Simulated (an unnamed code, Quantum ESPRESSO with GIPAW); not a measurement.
# Solid-state NMR of B6P by GIPAW

The task is to compute NMR shifts of B6P site by site and to simulate its spectra.

Program: Quantum ESPRESSO with GIPAW 8.0dev (patched build). Level of theory: DFT, PBEsol, plane-wave PAW (pslibrary 1.0.0 recipes), scalar-relativistic, GIPAW; a patched development version of the program. Results are calculated unless marked as measured.

## Step 1: The starting structure

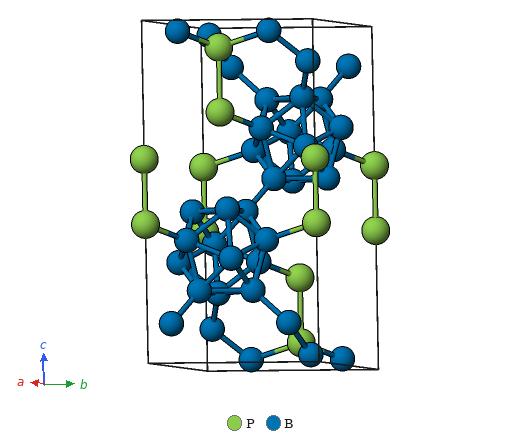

The starting structure, seen slightly off an axis (phosphorus green, boron blue). This picture shows the conventional cell, with its axes. Some periodic images of atoms are drawn too.

Coordinates:

```cif
data_structure
_symmetry_space_group_name_H-M 'P 1'
_symmetry_Int_Tables_number 1
_cell_length_a 5.2404
_cell_length_b 5.2404
_cell_length_c 5.2404
_cell_angle_alpha 69.572
_cell_angle_beta 69.572
_cell_angle_gamma 69.572
_cell_volume 122.07
loop_
_atom_site_label
_atom_site_type_symbol
_atom_site_fract_x
_atom_site_fract_y
_atom_site_fract_z
_atom_site_occupancy
P1 P 0.59484 0.59484 0.59484 1
P2 P 0.40516 0.40516 0.40516 1
B3 B 0.98699 0.98699 0.67368 1
B4 B 0.98699 0.67368 0.98699 1
B5 B 0.67368 0.98699 0.98699 1
B6 B 0.32632 0.01301 0.01301 1
B7 B 0.01301 0.01301 0.32632 1
B8 B 0.01301 0.32632 0.01301 1
B9 B 0.81613 0.81613 0.28256 1
B10 B 0.81613 0.28256 0.81613 1
B11 B 0.28256 0.81613 0.81613 1
B12 B 0.71744 0.18387 0.18387 1
B13 B 0.18387 0.18387 0.71744 1
B14 B 0.18387 0.71744 0.18387 1
```

The cell is a computed entry of the Materials Project; it need not be the form that is stable at ambient conditions.

A relaxation of the atoms beforehand (Quantum ESPRESSO with GIPAW) moved none by more than 0.003 Å.

## Step 2: Self-consistent run

The shielding is a linear response of the occupied states, which this run provides. It is converged far beyond what an energy needs, since the response uses the wavefunctions themselves. No empty states are asked for: the response is solved without them. The mesh has a spacing of 0.23 Å⁻¹ at most. The PAW files were made with ld1.x from the pslibrary 1.0.0 recipes, with GIPAW reconstruction switched on.

The input, scf.in:

```
&control
  calculation = 'scf'
  prefix = 'x'
  outdir = './tmp/'
  pseudo_dir = './'
/
&system
  ibrav = 0
  nat = 14
  ntyp = 2
  ecutwfc = 55
  ecutrho = 330
  nbnd = 23
/
&electrons
  conv_thr = 1.0d-10
  mixing_beta = 0.7
  electron_maxstep = 100
/
ATOMIC_SPECIES
  P 30.974 P.pbesol-n-kjpaw_psl.1.0.0-gipaw.UPF
  B 10.810 B.pbesol-n-kjpaw_psl.1.0.0-gipaw.UPF
CELL_PARAMETERS angstrom
  2.98968333 1.72609448 3.94255156
  -2.98968333 1.72609448 3.94255156
  0.00000000 -3.45218896 3.94255156
ATOMIC_POSITIONS crystal
  P 0.59484223 0.59484223 0.59484223
  P 0.40515777 0.40515777 0.40515777
  B 0.98698511 0.98698511 0.67368379
  B 0.98698511 0.67368379 0.98698511
  B 0.67368379 0.98698511 0.98698511
  B 0.32631621 0.01301489 0.01301489
  B 0.01301489 0.01301489 0.32631621
  B 0.01301489 0.32631621 0.01301489
  B 0.81612863 0.81612863 0.28255629
  B 0.81612863 0.28255629 0.81612863
  B 0.28255629 0.81612863 0.81612863
  B 0.71744371 0.18387137 0.18387137
  B 0.18387137 0.18387137 0.71744371
  B 0.18387137 0.71744371 0.18387137
K_POINTS automatic
  6 6 6 0 0 0
```

On the command line:

```sh
> mpirun -np 4 pw.x -nk 4 -in scf.in > scf.out
```

The program printed:

```text
using ibrav=0 with symmetry is DISCOURAGED, use correct ibrav instead

     bravais-lattice index     =            0
     lattice parameter (alat)  =       9.9028  a.u.
     unit-cell volume          =     823.7871 (a.u.)^3
     number of atoms/cell      =           14
     number of atomic types    =            2
     number of electrons       =        46.00
     number of Kohn-Sham states=           23
     kinetic-energy cutoff     =      55.0000  Ry
     charge density cutoff     =     330.0000  Ry
     scf convergence threshold =      1.0E-10
     mixing beta               =       0.7000
     number of iterations used =            8  plain     mixing
     Exchange-correlation= SLA-PW-PSX-PSC
                           (   1   4  10   8   0   0   0)
[...]
P                 5.00    30.97400     P ( 1.00)
     B                 3.00    10.81000     B ( 1.00)

     12 Sym. Ops., with inversion, found
[...]
number of k points=    32
[...]
Dense  grid:    83485 G-vectors     FFT dimensions: (  60,  60,  60)

     Smooth grid:    45461 G-vectors     FFT dimensions: (  48,  48,  48)

     Check: negative core charge=   -0.000001

     Initial potential from superposition of free atoms

     starting charge      45.9963, renormalised to      46.0000
     Starting wfcs are   56 randomized atomic wfcs

     Self-consistent Calculation

     iteration #  1     ecut=    55.00 Ry     beta= 0.70
     Davidson diagonalization with overlap
     ethr =  1.00E-02,  avg # of iterations =  2.0

     total energy              =    -242.95318167 Ry
     estimated scf accuracy    <       1.51676823 Ry

     iteration #  2     ecut=    55.00 Ry     beta= 0.70
     Davidson diagonalization with overlap
     ethr =  3.30E-03,  avg # of iterations =  3.0

     total energy              =    -243.30067859 Ry
     estimated scf accuracy    <       0.78551270 Ry

     iteration #  3     ecut=    55.00 Ry     beta= 0.70
     Davidson diagonalization with overlap
     ethr =  1.71E-03,  avg # of iterations =  2.0

     total energy              =    -243.46668710 Ry
     estimated scf accuracy    <       0.00493922 Ry

[...]
total energy              =    -243.47023163 Ry
[...]
iteration # 11     ecut=    55.00 Ry     beta= 0.70
     Davidson diagonalization with overlap
     ethr =  1.19E-11,  avg # of iterations =  4.3

     total energy              =    -243.47023163 Ry
     estimated scf accuracy    <          1.8E-09 Ry

     iteration # 12     ecut=    55.00 Ry     beta= 0.70
     Davidson diagonalization with overlap
     ethr =  3.89E-12,  avg # of iterations =  2.2

     End of self-consistent calculation
     [one-electron energies left out]

!    total energy              =    -243.47023163 Ry
     total all-electron energy =     -1959.913763 Ry
     estimated scf accuracy    <          1.5E-11 Ry

     The total energy is the sum of the following terms:
     one-electron contribution =      30.18624889 Ry
     hartree contribution      =      12.10422909 Ry
     xc contribution           =     -44.16615250 Ry
     ewald contribution        =    -100.04288942 Ry
     one-center paw contrib.   =    -141.55166769 Ry

     convergence has been achieved in  12 iterations
[...]
JOB DONE.
```

Elapsed: 43 s, on 4 MPI ranks of Arm Neoverse V1, shared host; peak memory 0.77 GiB.

It converged in 12 cycles to an estimated accuracy of 1e-11 Ry, on 32 irreducible k-points.

## Step 3: GIPAW: job nmr

A uniform field breaks periodicity, so gipaw.x applies it as a wave of small q and takes the limit. It solves for the first-order states, builds the induced current and gets the field at each nucleus by Biot–Savart; the PAW spheres add what the smooth waves miss near the nuclei. pawproj makes the reconstruction use the PAW data sets' own projectors.

The input, nmr.in:

```
&inputgipaw
  job = 'nmr'
  prefix = 'x'
  tmp_dir = './tmp/'
  restart_mode = 'from_scratch'
  verbosity = 'low'
  q_gipaw = 0.01
  spline_ps = .true.
  conv_threshold = 1.0d-11
  use_nmr_macroscopic_shape = .false.
  pawproj(1) = .true.
  pawproj(2) = .true.
/
```

On the command line:

```sh
> mpirun -np 4 gipaw.x -in nmr.in > nmr.out
```

The program printed:

```text
[banner, memory and clock lines left out]
[a note of our patched build left out]

     Parallelizing q-star over 1 images

     IMPORTANT: XC functional enforced from input :
     Exchange-correlation= PBESOL
                           (   1   4  10   8   0   0   0)
     Any further DFT definition will be discarded
     Please, verify this is what you really want

     Check: negative core charge=   -0.000001
[...]
WARNING: some symmetry operations do not permute x, y and z, so the susceptibility and the shape term are
     wrong: all shieldings move alike (in wurtzite BN nosym gave 13 and 6 ppm more at 3 and 6 points an axis).
     Run pw.x with nosym, and raise the mesh until the susceptibility stays

     alpha_pv=     29.7542 eV

     spline_ps is .false., expect some extrapolation errors

     q-space interpolation up to    66.00 Rydberg

     GIPAW job: nmr
     NMR macroscopic correction: no
[...]
Computing the magnetic susceptibility     isolve=0    ethr=  0.1000E-10
     Starting from scratch
     k-point #    1 of    32      pool #  1    cpu time:       1.1
[...]
End of magnetic susceptibility calculation

     f-sum rule (1st term):
           -46.4407         -0.0000         -0.0000
             0.0000        -46.4407          0.0000
             0.0000          0.0000        -46.4632

     f-sum rule (2nd term):
            -0.1636          0.0000         -0.0000
             0.0000         -0.1636          0.0000
            -0.0000         -0.0000         -0.1426

     f-sum rule (should be   -46.6008):
           -46.6043         -0.0000         -0.0000
             0.0000        -46.6043          0.0000
             0.0000          0.0000        -46.6058

[... susceptibilities left out ...]
     Contributions to the NMR chemical shifts: -------------------------------

     Macroscopic shape contribution in ppm:                    0.00
             0.0000          0.0000          0.0000
             0.0000          0.0000          0.0000
             0.0000          0.0000          0.0000

     Core contribution in ppm:

     Atom  1  P   pos: ( -0.000000 -0.000000  1.342579)  core sigma:         907.87
     Atom  2  P   pos: ( -0.000000  0.000000  0.914454)  core sigma:         907.87
     Atom  3  B   pos: ( -0.000000  0.206394  1.991948)  core sigma:         164.77
     Atom  4  B   pos: (  0.178742 -0.103197  1.991948)  core sigma:         164.77
     Atom  5  B   pos: ( -0.178742 -0.103197  1.991948)  core sigma:         164.77
     Atom  6  B   pos: (  0.178742  0.103197  0.265086)  core sigma:         164.77
     Atom  7  B   pos: ( -0.000000 -0.206394  0.265086)  core sigma:         164.77
     Atom  8  B   pos: ( -0.178742  0.103197  0.265086)  core sigma:         164.77
     Atom  9  B   pos: ( -0.000000  0.351501  1.440599)  core sigma:         164.77
     Atom 10  B   pos: (  0.304409 -0.175751  1.440599)  core sigma:         164.77
     Atom 11  B   pos: ( -0.304409 -0.175751  1.440599)  core sigma:         164.77
     Atom 12  B   pos: (  0.304409  0.175751  0.816434)  core sigma:         164.77
     Atom 13  B   pos: ( -0.000000 -0.351501  0.816434)  core sigma:         164.77
     Atom 14  B   pos: ( -0.304409  0.175751  0.816434)  core sigma:         164.77

     Bare contribution in ppm:

     Atom  1  P   pos: ( -0.000000 -0.000000  1.342579)  bare sigma:         -12.40
[...]
Atom  2  P   pos: ( -0.000000  0.000000  0.914454)  bare sigma:         -12.40
[...]
Atom  3  B   pos: ( -0.000000  0.206394  1.991948)  bare sigma:         -45.88
[...]
Atom  4  B   pos: (  0.178742 -0.103197  1.991948)  bare sigma:         -45.88
[...]
Atom  5  B   pos: ( -0.178742 -0.103197  1.991948)  bare sigma:         -45.88
[...]
Atom  6  B   pos: (  0.178742  0.103197  0.265086)  bare sigma:         -45.88
[...]
Atom  7  B   pos: ( -0.000000 -0.206394  0.265086)  bare sigma:         -45.88
[...]
Atom  8  B   pos: ( -0.178742  0.103197  0.265086)  bare sigma:         -45.88
[...]
Atom  9  B   pos: ( -0.000000  0.351501  1.440599)  bare sigma:         -39.52
[...]
Atom 10  B   pos: (  0.304409 -0.175751  1.440599)  bare sigma:         -39.52
[...]
Atom 11  B   pos: ( -0.304409 -0.175751  1.440599)  bare sigma:         -39.52
[...]
Atom 12  B   pos: (  0.304409  0.175751  0.816434)  bare sigma:         -39.52
[...]
Atom 13  B   pos: ( -0.000000 -0.351501  0.816434)  bare sigma:         -39.52
[...]
Atom 14  B   pos: ( -0.304409  0.175751  0.816434)  bare sigma:         -39.52
[...]
Diamagnetic contribution in ppm:

     Atom  1  P   pos: ( -0.000000 -0.000000  1.342579)  dia sigma:          -2.50
[...]
Atom  2  P   pos: ( -0.000000  0.000000  0.914454)  dia sigma:          -2.50
[...]
Atom  3  B   pos: ( -0.000000  0.206394  1.991948)  dia sigma:           3.22
[...]
Atom  4  B   pos: (  0.178742 -0.103197  1.991948)  dia sigma:           3.22
[...]
Atom  7  B   pos: ( -0.000000 -0.206394  0.265086)  para sigma:         -37.45
[...]
Atom  8  B   pos: ( -0.178742  0.103197  0.265086)  para sigma:         -37.45
[...]
Atom  9  B   pos: ( -0.000000  0.351501  1.440599)  para sigma:         -35.62
[...]
Atom 10  B   pos: (  0.304409 -0.175751  1.440599)  para sigma:         -35.62
[...]
Atom 11  B   pos: ( -0.304409 -0.175751  1.440599)  para sigma:         -35.62
[...]
Atom 12  B   pos: (  0.304409  0.175751  0.816434)  para sigma:         -35.62
[...]
Atom 13  B   pos: ( -0.000000 -0.351501  0.816434)  para sigma:         -35.62
[...]
Atom 14  B   pos: ( -0.304409  0.175751  0.816434)  para sigma:         -35.62
[...]
Paramagnetic US occ-occ contribution in ppm:

     Atom  1  P   pos: ( -0.000000 -0.000000  1.342579)  para_oo sigma:          -0.76
[...]
Atom  2  P   pos: ( -0.000000  0.000000  0.914454)  para_oo sigma:          -0.76
[...]
Atom  3  B   pos: ( -0.000000  0.206394  1.991948)  para_oo sigma:          -0.02
[...]
Atom  4  B   pos: (  0.178742 -0.103197  1.991948)  para_oo sigma:          -0.02
[...]
Atom  5  B   pos: ( -0.178742 -0.103197  1.991948)  para_oo sigma:          -0.02
[...]
Atom  6  B   pos: (  0.178742  0.103197  0.265086)  para_oo sigma:          -0.02
[...]
Atom  7  B   pos: ( -0.000000 -0.206394  0.265086)  para_oo sigma:          -0.02
[...]
Atom  8  B   pos: ( -0.178742  0.103197  0.265086)  para_oo sigma:          -0.02
[...]
Atom  9  B   pos: ( -0.000000  0.351501  1.440599)  para_oo sigma:          -0.06
[...]
Atom 10  B   pos: (  0.304409 -0.175751  1.440599)  para_oo sigma:          -0.06
[...]
Atom 11  B   pos: ( -0.304409 -0.175751  1.440599)  para_oo sigma:          -0.06
[...]
Atom 12  B   pos: (  0.304409  0.175751  0.816434)  para_oo sigma:          -0.06
[...]
Atom 13  B   pos: ( -0.000000 -0.351501  0.816434)  para_oo sigma:          -0.06
[...]
Atom 14  B   pos: ( -0.304409  0.175751  0.816434)  para_oo sigma:          -0.06
[...]
Paramagnetic US L_R Q_R contribution in ppm:

     Atom  1  P   pos: ( -0.000000 -0.000000  1.342579)  para_lq sigma:          70.23
[...]
Atom  2  P   pos: ( -0.000000  0.000000  0.914454)  para_lq sigma:          70.23
[...]
Atom  3  B   pos: ( -0.000000  0.206394  1.991948)  para_lq sigma:          -2.89
[...]
Atom  4  B   pos: (  0.178742 -0.103197  1.991948)  para_lq sigma:          -2.89
[...]
Atom  5  B   pos: ( -0.178742 -0.103197  1.991948)  para_lq sigma:          -2.89
[...]
Atom  6  B   pos: (  0.178742  0.103197  0.265086)  para_lq sigma:          -2.89
[...]
Atom  7  B   pos: ( -0.000000 -0.206394  0.265086)  para_lq sigma:          -2.89
[...]
Atom  8  B   pos: ( -0.178742  0.103197  0.265086)  para_lq sigma:          -2.89
[...]
Atom  9  B   pos: ( -0.000000  0.351501  1.440599)  para_lq sigma:          -2.95
[...]
Atom 10  B   pos: (  0.304409 -0.175751  1.440599)  para_lq sigma:          -2.95
[...]
Atom 11  B   pos: ( -0.304409 -0.175751  1.440599)  para_lq sigma:          -2.95
[...]
Atom 12  B   pos: (  0.304409  0.175751  0.816434)  para_lq sigma:          -2.95
[...]
Atom 13  B   pos: ( -0.000000 -0.351501  0.816434)  para_lq sigma:          -2.95
[...]
Atom 14  B   pos: ( -0.304409  0.175751  0.816434)  para_lq sigma:          -2.95
[...]
Total NMR chemical shifts in ppm: ---------------------------------------
     (adopting the Simpson convention for anisotropy and asymmetry)-----------

     Atom  1  P   pos: ( -0.000000 -0.000000  1.342579)  Total sigma:         379.13
           309.6942         -0.0000         -0.0000
            -0.0000        309.6943         -0.0000
            -0.0000         -0.0000        517.9905

     P       1    anisotropy:    208.30    eta:    0.0000
[...]
Atom  2  P   pos: ( -0.000000  0.000000  0.914454)  Total sigma:         379.13
[... its tensor is left out ...]
     Atom  3  B   pos: ( -0.000000  0.206394  1.991948)  Total sigma:          81.73
            89.5791          0.0000          0.0000
            -0.0000         79.3369         -4.0958
            -0.0000          8.2289         76.2862

     B       3    anisotropy:     11.77    eta:    0.6548
[...]
Atom  4  B   pos: (  0.178742 -0.103197  1.991948)  Total sigma:          81.73
[... its tensor is left out ...]
     Atom  5  B   pos: ( -0.178742 -0.103197  1.991948)  Total sigma:          81.73
[... its tensor is left out ...]
     Atom  6  B   pos: (  0.178742  0.103197  0.265086)  Total sigma:          81.73
[... its tensor is left out ...]
     Atom  7  B   pos: ( -0.000000 -0.206394  0.265086)  Total sigma:          81.73
[... its tensor is left out ...]
     Atom  8  B   pos: ( -0.178742  0.103197  0.265086)  Total sigma:          81.73
[... its tensor is left out ...]
     Atom  9  B   pos: ( -0.000000  0.351501  1.440599)  Total sigma:          89.90
            96.2715         -0.0000         -0.0000
             0.0000         71.5966        -10.6783
             0.0000         -3.8217        101.8469

     B       9    anisotropy:    -29.93    eta:    0.3620
[...]
Atom 10  B   pos: (  0.304409 -0.175751  1.440599)  Total sigma:          89.90
[... its tensor is left out ...]
     Atom 11  B   pos: ( -0.304409 -0.175751  1.440599)  Total sigma:          89.90
[... its tensor is left out ...]
     Atom 12  B   pos: (  0.304409  0.175751  0.816434)  Total sigma:          89.90
[... its tensor is left out ...]
     Atom 13  B   pos: ( -0.000000 -0.351501  0.816434)  Total sigma:          89.90
[... its tensor is left out ...]
     Atom 14  B   pos: ( -0.304409  0.175751  0.816434)  Total sigma:          89.90
[... its tensor is left out ...]
```

It took 9.3 min on 4 MPI ranks; peak memory 0.43 GiB.

The f-sum rule is met to 0.0050 of 46.6 (0.01 %). Converged shieldings require that this miss be small, but a small miss does not prove them. gipaw.x warns that with these symmetry operations the susceptibility and the shape term are unreliable; the other terms are not touched.

From the symmetric part of each tensor, with principal values σ11 ≤ σ22 ≤ σ33: σ_iso is their mean, the span is σ33 − σ11 and the skew 3(σ_iso − σ22)/span. (gipaw.x prints an anisotropy in another convention.)

```
site  atom no.  atoms in cell  σ_iso (ppm)  span (ppm)   skew
   P         1              2        379.1       208.3   1.00
B(1)         3              6         81.7        14.3   0.28
B(2)         9              6         89.9        33.5  -0.57
```

The macroscopic shape term is switched off. For a spherical sample the valence susceptibility of this run would add about 14 ppm to every site, a rough estimate, since the susceptibility converges slowly and lacks part of the PAW terms, above all in hexagonal and trigonal cells. Differences within the crystal don't depend on it, but shieldings of different compounds can't be compared to better than about that much without it.

An axis of order three or more runs through P, so two principal values coincide and the skew is ±1. In this run the largest span is that of P (site symmetry 3m), with principal values 309.7, 309.7 and 518.0 ppm.

How the isotropic values are made up (ppm). The core part is that of the free atom's core; bare is the current of the smooth valence states; the last two are what the PAW spheres add to the diamagnetic and the paramagnetic current:

```
site   core   bare  reconstruction, dia  reconstruction, para
   P  907.9  -12.4                 -2.5                -513.8
B(1)  164.8  -45.9                  3.2                 -40.4
B(2)  164.8  -39.5                  3.3                 -38.6
```

(Continued in part 2 of 2.)

[Banner, clock, file and message-heading lines were taken out of the pw.x and gipaw.x logs.]

[Logs are printed without paths, hosts, clocks, repeated set-up lines and the standing remarks that a program may print on its own settings, such as how far it seeks lower states.]

[Hosts, paths, dates, database ids (printed as entryN), source tags and the programs' standing remarks are cut or masked in the printed files.]

[Where no reference line passes its bar on scatter, no shift is given, so a measured shift of this compound may stand uncompared.]
